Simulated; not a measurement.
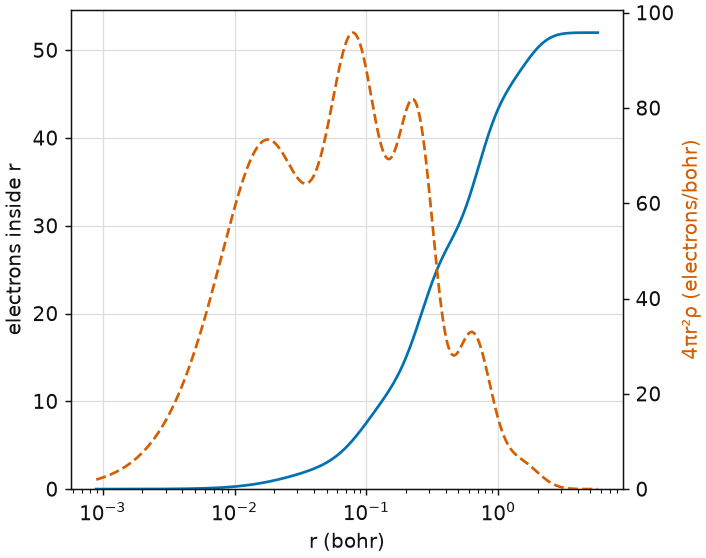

System: Ba⁴⁺ (Z = 56, 52 electrons), configuration [Kr] 4d10 5s2 5p4 (high spin). Computed with the in-house radial solver: scalar-relativistic Kohn-Sham, exchange-only PBE, spin-polarised, spherical densities, point nucleus.

The plot shows the number of electrons inside radius r (solid) and the radial density 4πr²ρ (dashed).

**Describe it and give its main numbers.**

The count levels off at 52 electrons. Half of them lie within 0.367 bohr, 90 % within 1.35 bohr and 99 % within 2.53 bohr. The radial density has minima at 0.0346, 0.148 and 0.462 bohr, where the count stands at 2.0, 11.2 and 29.0; these part the shells that the density resolves.

The run behind this needed 0.31 s on one thread (processor not recorded).
